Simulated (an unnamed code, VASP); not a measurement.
# CmAs: VASP beside the unnamed code

Aim: how closely do two programs agree when they are given the same cell, functional and k mesh?

Calculated with the unnamed code; plane waves, with VASP 6.6.1 beside it; relaxation of cell and atoms at PBEsol, DFT+U.

In doubt: an open 5f shell, unless half filled, can sit in one of many states, so energies may not be the lowest and differences between runs may mislead.

## (1) The structure

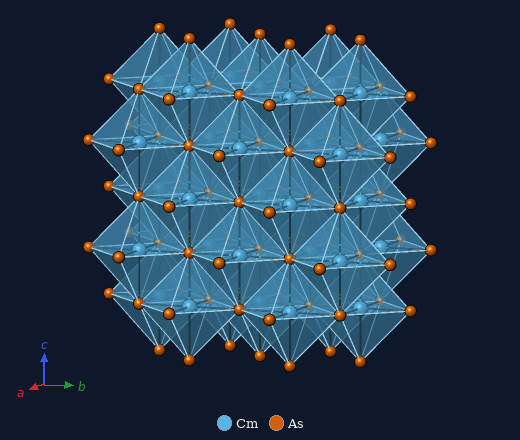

The cell as given, slightly off an axis (curium blue, arsenic orange). 1×2×2 cells are drawn. This picture shows the conventional cell, with its axes. Some periodic images of atoms are drawn too.

## (2) VASP: relaxation of cell and atoms, PBEsol, DFT+U

The relaxed volume is the usual yardstick between codes: its relative difference is about their pressure difference at one cell divided by the bulk modulus.

Lines of VASP's logs that name or quote its potential files are left out.

File INCAR:

```
SYSTEM = CmAs
PREC = Accurate
ENCUT = 400
EDIFF = 1E-06
NELM = 100
ISMEAR = -1
SIGMA = 0.05
LREAL = .FALSE.
ALGO = Normal
GGA = PS
ISPIN = 2
MAGMOM = 7 0
LDAU = .TRUE.
LDAUTYPE = 2
LDAUL = 3 -1
LDAUU = 7 0
LDAUJ = 0 0
LDAUPRINT = 1
LASPH = .TRUE.
LMAXMIX = 6
LORBIT = 11
LWAVE = .FALSE.
LCHARG = .FALSE.
IBRION = 2
NSW = 60
ISIF = 3
EDIFFG = -0.01
```

File POSCAR:

```
CmAs
1.0
    0.0000000000      2.9505000000      2.9505000000
    2.9505000000      0.0000000000      2.9505000000
    2.9505000000      2.9505000000      0.0000000000
Cm As
1 1
Direct
    0.5000000000      0.5000000000      0.5000000000
    0.0000000000      0.0000000000      0.0000000000
```

File KPOINTS:

```
Automatic mesh
0
Gamma
6 6 6
0 0 0
```

The projector-augmented-wave data sets are Cm and As (PBE family, release 64).

Run with:

```bash
> mpirun -np 1 vasp_std
```

Numbers of over 12 decimals in the logs are rounded to 6 here.

Output:

```text
[banner, memory and clock lines left out]
running    1 mpi-ranks, on    1 nodes
 distrk:  each k-point on    1 cores,    1 groups
 distr:  one band on    1 cores,    1 groups

 POSCAR found type information on POSCAR CmAs
 POSCAR found :  2 types and       2 ions
|                                                                             |
|               ----> ADVICE to this user running VASP <----                  |
|                                                                             |
|     You enforced a specific xc type in the INCAR file but a different       |
|     [... a line on the potential file left out ...]
|     I HOPE YOU KNOW WHAT YOU ARE DOING!                                     |
|                                                                             |

 LDA part: xc-table for (Slater+PW92), standard interpolation
 POSCAR, INCAR and KPOINTS ok, starting setup
 FFT: planning ... GRIDC
 FFT: planning ... GRID_SOFT
 FFT: planning ... GRID
 WAVECAR not read
 entering main loop
       N       E                     dE             d eps       ncg     rms          rms(c)
DAV:   1     0.148791493190E+03    0.14879E+03   -0.94069E+03  1232   0.125E+03
DAV:   2     0.245144213903E+01   -0.14634E+03   -0.13854E+03  1448   0.254E+02
DAV:   3    -0.185598484706E+02   -0.21011E+02   -0.20302E+02  1390   0.959E+01
DAV:   4    -0.202501930362E+02   -0.16903E+01   -0.16821E+01  2119   0.218E+01
DAV:   5    -0.202671776748E+02   -0.16985E-01   -0.16975E-01  1500   0.207E+00    0.330E+01
DAV:   6    -0.244741748946E+02   -0.42070E+01   -0.18068E+01  1550   0.507E+01    0.285E+01
DAV:   7    -0.253060721466E+02   -0.83190E+00   -0.14251E+00  1719   0.954E+00    0.142E+01
DAV:   8    -0.244532885133E+02    0.85278E+00   -0.11312E+00  1654   0.122E+01    0.110E+01
DAV:   9    -0.251238762201E+02   -0.67059E+00   -0.17439E-01  1744   0.318E+00    0.645E+00
DAV:  10    -0.252185164258E+02   -0.94640E-01   -0.38805E-02  1967   0.154E+00    0.217E+00
DAV:  11    -0.252077335860E+02    0.10783E-01   -0.23726E-02  1724   0.136E+00    0.104E+00
DAV:  12    -0.252148802000E+02   -0.71466E-02   -0.37413E-03  1733   0.720E-01    0.214E-01
DAV:  13    -0.252151832935E+02   -0.30309E-03   -0.64952E-04  1647   0.189E-01    0.155E-01
DAV:  14    -0.252152164167E+02   -0.33123E-04   -0.13502E-04  1803   0.102E-01    0.421E-02
DAV:  15    -0.252152195609E+02   -0.31442E-05   -0.15989E-05  2067   0.277E-02    0.461E-02
DAV:  16    -0.252152195675E+02   -0.65597E-08   -0.22412E-06  1309   0.138E-02
   1 F= -.25215220E+02 E0= -.25213652E+02  d E =-.252152E+02  mag=     7.0033
 curvature:   0.00 expect dE= 0.000E+00 dE for cont linesearch  0.000E+00
 trial: gam= 0.00000 g(F)=  0.147E-64 g(S)=  0.396E-03 ort = 0.000E+00 (trialstep = 0.100E+01)
 search vector abs. value=  0.396E-03
 bond charge predicted
       N       E                     dE             d eps       ncg     rms          rms(c)
DAV:   1    -0.252296603265E+02   -0.14441E-01   -0.20962E-01  2051   0.334E+00    0.142E+00
DAV:   2    -0.252149162334E+02    0.14744E-01   -0.42343E-02  1988   0.185E+00    0.378E-01
DAV:   3    -0.252141057458E+02    0.81049E-03   -0.10254E-02  2132   0.560E-01    0.249E-01
DAV:   4    -0.252145014857E+02   -0.39574E-03   -0.11795E-03  2106   0.234E-01    0.136E-01
DAV:   5    -0.252147225252E+02   -0.22104E-03   -0.24278E-04  2089   0.660E-02    0.123E-01
DAV:   6    -0.252149874588E+02   -0.26493E-03   -0.15296E-04  2142   0.788E-02    0.815E-02
DAV:   7    -0.252152280746E+02   -0.24062E-03   -0.47075E-04  2217   0.133E-01    0.427E-02
DAV:   8    -0.252152434870E+02   -0.15412E-04   -0.38426E-05  2081   0.354E-02    0.228E-02
DAV:   9    -0.252152427785E+02    0.70846E-06   -0.37730E-06  1493   0.152E-02
   2 F= -.25215243E+02 E0= -.25213669E+02  d E =-.232110E-04  mag=     7.0023
 trial-energy change:   -0.000023  1 .order   -0.000041   -0.000396    0.000313
 step:   0.5201(harm=  0.5580)  dis= 0.00000  next Energy=   -25.215320 (dE=-0.100E-03)
 bond charge predicted
       N       E                     dE             d eps       ncg     rms          rms(c)
DAV:   1    -0.252187053903E+02   -0.34619E-02   -0.48680E-02  2072   0.161E+00    0.655E-01
DAV:   2    -0.252152298716E+02    0.34755E-02   -0.10243E-02  2009   0.891E-01    0.173E-01
DAV:   3    -0.252150544942E+02    0.17538E-03   -0.24611E-03  2118   0.273E-01    0.133E-01
DAV:   4    -0.252151421239E+02   -0.87630E-04   -0.23559E-04  2035   0.108E-01    0.670E-02
DAV:   5    -0.252151970169E+02   -0.54893E-04   -0.55636E-05  2165   0.339E-02    0.626E-02
DAV:   6    -0.252152639491E+02   -0.66932E-04   -0.41262E-05  2088   0.436E-02    0.387E-02
DAV:   7    -0.252153178367E+02   -0.53888E-04   -0.11706E-04  2243   0.653E-02    0.181E-02
DAV:   8    -0.252153200385E+02   -0.22019E-05   -0.64450E-06  1626   0.140E-02    0.753E-03
DAV:   9    -0.252153206564E+02   -0.61790E-06   -0.81325E-07  1039   0.657E-03
   3 F= -.25215321E+02 E0= -.25213751E+02  d E =-.101089E-03  mag=     7.0028
 curvature:  -0.28 expect dE=-0.901E-08 dE for cont linesearch -0.901E-08
 trial: gam= 0.00000 g(F)=  0.477E-60 g(S)=  0.325E-07 ort =-0.359E-05 (trialstep = 0.904E+00)
 search vector abs. value=  0.326E-07
 reached required accuracy - stopping structural energy minimisation
```

Hardware: 1 MPI rank of Intel Xeon Platinum 8375C at 2.90GHz (Ice Lake), shared host.

Parts of OUTCAR (step 2):

```text
ion  position               nearest neighbor table
   1  0.500  0.500  0.500-   2 2.95   2 2.95   2 2.95   2 2.95   2 2.95   2 2.95
   2  0.000  0.000  0.000-   1 2.95   1 2.95   1 2.95   1 2.95   1 2.95   1 2.95

  LATTYP: Found a face centered cubic cell.
 ALAT       =     5.9010000000

 Subroutine GETGRP returns: Found 48 space group operations
 (whereof 48 operations were pure point group operations)

The static configuration has the point symmetry O_h .

 Found     16 irreducible k-points:

   k-points           NKPTS =     16   k-points in BZ     NKDIM =     16   number of bands    NBANDS=     19

   dimension x,y,z NGX =    28 NGY =   28 NGZ =   28
   dimension x,y,z NGXF=    56 NGYF=   56 NGZF=   56

   ENCUT  =  400.0 eV  29.40 Ry    5.42 a.u.   6.80  6.80  6.80*2*pi/ulx,y,z

   NELECT =      23.0000    total number of electrons

 k-points in reciprocal lattice and weights: Automatic mesh
   0.00000000  0.00000000  0.00000000       0.005
   0.16666667  0.00000000  0.00000000       0.037
   0.33333333  0.00000000  0.00000000       0.037
   0.50000000  0.00000000  0.00000000       0.019
   0.16666667  0.16666667  0.00000000       0.028
   0.33333333  0.16666667  0.00000000       0.111
   0.50000000  0.16666667  0.00000000       0.111
  -0.33333333  0.16666667  0.00000000       0.111
  -0.16666667  0.16666667  0.00000000       0.056
[...]
-0.33333333  0.33333333  0.16666667       0.111
  -0.33333333  0.50000000  0.16666667       0.056

atom =   1  type =  1  l = 3

 onsite density matrix

spin component  1

  0.9953  0.0000  0.0004 -0.0000  0.0000  0.0000  0.0000
  0.0000  0.9943  0.0000  0.0000 -0.0000 -0.0000 -0.0000
  0.0004  0.0000  0.9951 -0.0000 -0.0000 -0.0000  0.0000
 -0.0000  0.0000 -0.0000  0.9957 -0.0000  0.0000  0.0000
  0.0000 -0.0000 -0.0000 -0.0000  0.9951  0.0000 -0.0004
  0.0000 -0.0000 -0.0000  0.0000  0.0000  0.9947 -0.0000
  0.0000 -0.0000  0.0000  0.0000 -0.0004 -0.0000  0.9953

spin component  2

  0.0086  0.0000  0.0034  0.0000 -0.0000 -0.0000 -0.0000
  0.0000  0.0005 -0.0000 -0.0000  0.0000  0.0000  0.0000
  0.0034 -0.0000  0.0068  0.0000  0.0000  0.0000 -0.0000
  0.0000 -0.0000  0.0000  0.0112  0.0000 -0.0000  0.0000
 -0.0000  0.0000  0.0000  0.0000  0.0068 -0.0000 -0.0034
 -0.0000  0.0000  0.0000 -0.0000 -0.0000  0.0042  0.0000
 -0.0000  0.0000 -0.0000  0.0000 -0.0034  0.0000  0.0086

 occupancies and eigenvectors

  o =  0.0005  v =  0.0000  0.0000  0.0000  0.0000  0.0000  0.0000  0.0000  0.0000 -1.0000 -0.0000  0.0000  0.0000  0.0000  0.0000      0.0000  0.0000  0.0000  0.0000  0.0000  0.0000  0.0000  0.0000  0.0000  0.0000  0.0000  0.0000  0.0000  0.0000
  o =  0.0042  v =  0.0000  0.0000  0.0000  0.0000  0.0000  0.0000  0.0000  0.6124  0.0000 -0.7906 -0.0000 -0.0011  0.0013 -0.0008      0.0000  0.0000  0.0000  0.0000  0.0000  0.0000  0.0000  0.0000  0.0000  0.0000  0.0000  0.0000  0.0000  0.0000
  o =  0.0042  v =  0.0000  0.0000  0.0000  0.0000  0.0000  0.0000  0.0000  0.0008  0.0000 -0.0011 -0.0000  0.7906  0.0040  0.6124      0.0000  0.0000  0.0000  0.0000  0.0000  0.0000  0.0000  0.0000  0.0000  0.0000  0.0000  0.0000  0.0000  0.0000
  o =  0.0042  v =  0.0000  0.0000  0.0000  0.0000  0.0000  0.0000  0.0000  0.0008 -0.0000 -0.0011 -0.0000  0.0032 -1.0000  0.0025      0.0000  0.0000  0.0000  0.0000  0.0000  0.0000  0.0000  0.0000  0.0000  0.0000  0.0000  0.0000  0.0000  0.0000
  o =  0.0112  v =  0.0000  0.0000  0.0000  0.0000  0.0000  0.0000  0.0000  0.0000 -0.0000  0.0000 -1.0000  0.0018  0.0000 -0.0023      0.0000  0.0000  0.0000  0.0000  0.0000  0.0000  0.0000  0.0000  0.0000  0.0000  0.0000  0.0000  0.0000  0.0000
  o =  0.0112  v =  0.0000  0.0000  0.0000  0.0000  0.0000  0.0000  0.0000  0.7906 -0.0000  0.6124  0.0000  0.0000  0.0000 -0.0000      0.0000  0.0000  0.0000  0.0000  0.0000  0.0000  0.0000  0.0000  0.0000  0.0000  0.0000  0.0000  0.0000  0.0000
  o =  0.0112  v =  0.0000  0.0000  0.0000  0.0000  0.0000  0.0000  0.0000 -0.0000  0.0000  0.0000  0.0029  0.6124 -0.0000 -0.7906      0.0000  0.0000  0.0000  0.0000  0.0000  0.0000  0.0000  0.0000  0.0000  0.0000  0.0000  0.0000  0.0000  0.0000
  o =  0.9943  v =  0.0000 -1.0000 -0.0000 -0.0000 -0.0000 -0.0000 -0.0000  0.0000  0.0000  0.0000  0.0000  0.0000  0.0000  0.0000      0.0000  0.0000  0.0000  0.0000  0.0000  0.0000  0.0000  0.0000  0.0000  0.0000  0.0000  0.0000  0.0000  0.0000
  o =  0.9947  v = -0.0003 -0.0000  0.0004 -0.0000  0.6377  0.5911  0.4939  0.0000  0.0000  0.0000  0.0000  0.0000  0.0000  0.0000      0.0000  0.0000  0.0000  0.0000  0.0000  0.0000  0.0000  0.0000  0.0000  0.0000  0.0000  0.0000  0.0000  0.0000
  o =  0.9947  v =  0.0019  0.0000 -0.0024  0.0000  0.4673 -0.8066  0.3620  0.0000  0.0000  0.0000  0.0000  0.0000  0.0000  0.0000      0.0000  0.0000  0.0000  0.0000  0.0000  0.0000  0.0000  0.0000  0.0000  0.0000  0.0000  0.0000  0.0000  0.0000
  o =  0.9947  v = -0.6124 -0.0000  0.7906 -0.0000  0.0011 -0.0028  0.0009  0.0000  0.0000  0.0000  0.0000  0.0000  0.0000  0.0000      0.0000  0.0000  0.0000  0.0000  0.0000  0.0000  0.0000  0.0000  0.0000  0.0000  0.0000  0.0000  0.0000  0.0000
  o =  0.9957  v =  0.0000 -0.0000 -0.0000  0.0422  0.6118 -0.0000 -0.7899  0.0000  0.0000  0.0000  0.0000  0.0000  0.0000  0.0000      0.0000  0.0000  0.0000  0.0000  0.0000  0.0000  0.0000  0.0000  0.0000  0.0000  0.0000  0.0000  0.0000  0.0000
  o =  0.9957  v =  0.7906 -0.0000  0.6124 -0.0000  0.0000 -0.0000  0.0000  0.0000  0.0000  0.0000  0.0000  0.0000  0.0000  0.0000      0.0000  0.0000  0.0000  0.0000  0.0000  0.0000  0.0000  0.0000  0.0000  0.0000  0.0000  0.0000  0.0000  0.0000
  o =  0.9957  v = -0.0000  0.0000 -0.0000 -0.9991  0.0258 -0.0000 -0.0334  0.0000  0.0000  0.0000  0.0000  0.0000  0.0000  0.0000      0.0000  0.0000  0.0000  0.0000  0.0000  0.0000  0.0000  0.0000  0.0000  0.0000  0.0000  0.0000  0.0000  0.0000

 average (electrostatic) potential at core
       1 -86.9471       2 -45.9458

 E-fermi :   7.1612

 spin component 1
 k-point     1 :       0.0000    0.0000    0.0000
  band No.  band energies     occupation
    ...
      8       1.0807      1.00000
      9       1.2109      1.00000
     10       1.3653      1.00000
     11       1.3653      1.00000
     12       1.3653      1.00000
     13       8.1295      0.00000
     14       8.1295      0.00000
     15       8.1295      0.00000
     16       8.3384      0.00000
     17       8.3384      0.00000
    ...

 k-point     2 :       0.1667    0.0000    0.0000
  band No.  band energies     occupation
    ...
     11       1.3329      1.00000
     12       1.3668      1.00000
     13       5.8633      1.00000
     14       6.6614      0.99995
     15       6.6614      0.99995
     16       8.8490      0.00000
     17       8.9161      0.00000
     18       8.9161      0.00000
     19      11.2636      0.00000

 k-point     3 :       0.3333    0.0000    0.0000
  band No.  band energies     occupation
    ...
     11       1.2828      1.00000
     12       1.3698      1.00000
     13       3.6649      1.00000
     14       5.4355      1.00000
     15       5.4355      1.00000
     16       9.5772      0.00000
     17      10.1525      0.00000
     18      10.1525      0.00000
     19      13.4731      0.00000

 k-point     4 :       0.5000    0.0000    0.0000
  band No.  band energies     occupation
    ...
     11       1.3714      1.00000
     12       1.4667      1.00000
     13       2.5102      1.00000
     14       4.9905      1.00000
     15       4.9905      1.00000
     16      11.1579      0.00000
     17      11.1579      0.00000
     18      11.2385      0.00000
     19      11.2392      0.00000

 k-point     5 :       0.1667    0.1667    0.0000
  band No.  band energies     occupation
    ...
     11       1.3379      1.00000
     12       1.3379      1.00000
     13       5.2394      1.00000
     14       7.1367      0.62024
     15       7.1367      0.62024
     16       7.6884      0.00003
     17       9.6378      0.00000
     18      10.0723      0.00000
     19      10.2017      0.00000

 k-point     6 :       0.3333    0.1667    0.0000
  band No.  band energies     occupation
    ...
     11       1.3005      1.00000
     12       1.3389      1.00000
     13       4.0843      1.00000
     14       5.7997      1.00000
     15       6.2566      1.00000
     16       8.2094      0.00000
     17      10.4935      0.00000
     18      10.5573      0.00000
     19      11.9922      0.00000

  Total        0.0006704      0.0006704      0.0006704     -0.0000000      0.0000000      0.0000000
  in kB        0.0209672      0.0209672      0.0209672     -0.0000000      0.0000000      0.0000000
  external PRESSURE =       0.0209672 kB  Pullay stress =       0.0000000 kB

  energy-cutoff  :      400.00
  volume of cell :       51.23
      direct lattice vectors                 reciprocal lattice vectors
     0.000000000  2.947762576  2.947762576    -0.169620174  0.169620174  0.169620174
     2.947762576 -0.000000000  2.947762576     0.169620174 -0.169620174  0.169620174
     2.947762576  2.947762576  0.000000000     0.169620174  0.169620174 -0.169620174

 POSITION                                       TOTAL-FORCE (eV/Angst)
 -----------------------------------------------------------------------------------
      2.94776      2.94776      2.94776        -0.000000     -0.000000      0.000000
      0.00000      0.00000      0.00000         0.000000      0.000000     -0.000000
 -----------------------------------------------------------------------------------
    total drift:                                0.000000      0.000000      0.000000

  FREE ENERGIE OF THE ION-ELECTRON SYSTEM (eV)
  ---------------------------------------------------
  free  energy   TOTEN  =       -25.2153206564 eV

  energy  without entropy=      -25.2121805584  energy(sigma->0) =      -25.21375061

 reached required accuracy - stopping structural energy minimisation

 total charge
# of ion       s       p       d       f       tot
--------------------------------------------------
    1        2.157   6.238   0.759   6.994  16.149
    2        1.211   1.646   0.017   0.000   2.874
--------------------------------------------------
tot          3.369   7.884   0.776   6.994  19.023

 magnetization (x)
# of ion       s       p       d       f       tot
--------------------------------------------------
    1        0.017  -0.103   0.128   6.903   6.945
    2       -0.013  -0.099   0.005   0.000  -0.107
--------------------------------------------------
tot          0.005  -0.203   0.132   6.903   6.838

[... 6 further parts left out ...]
```

CONTCAR:

```
CmAs
   1.00000000000000
     0.0000000000000000    2.9477625755290537    2.9477625755290537
     2.9477625755290537   -0.0000000000000000    2.9477625755290537
     2.9477625755290537    2.9477625755290537    0.0000000000000000
  Cm              As
     1     1
Direct
     0.5000000000000000    0.5000000000000000    0.5000000000000000
     0.0000000000000000    0.0000000000000000    0.0000000000000000
```

(Continued in part 2 of 2.)

[Lines on the potential files, build, host, timing and source positions are cut from VASP's logs without a mark.]

[Logs are printed without paths, hosts, clocks, repeated set-up lines and the standing remarks that a program may print on its own settings, such as how far it seeks lower states.]

[Hosts, paths, dates, database ids (printed as entryN), source tags and the programs' standing remarks are cut or masked in the printed files.]
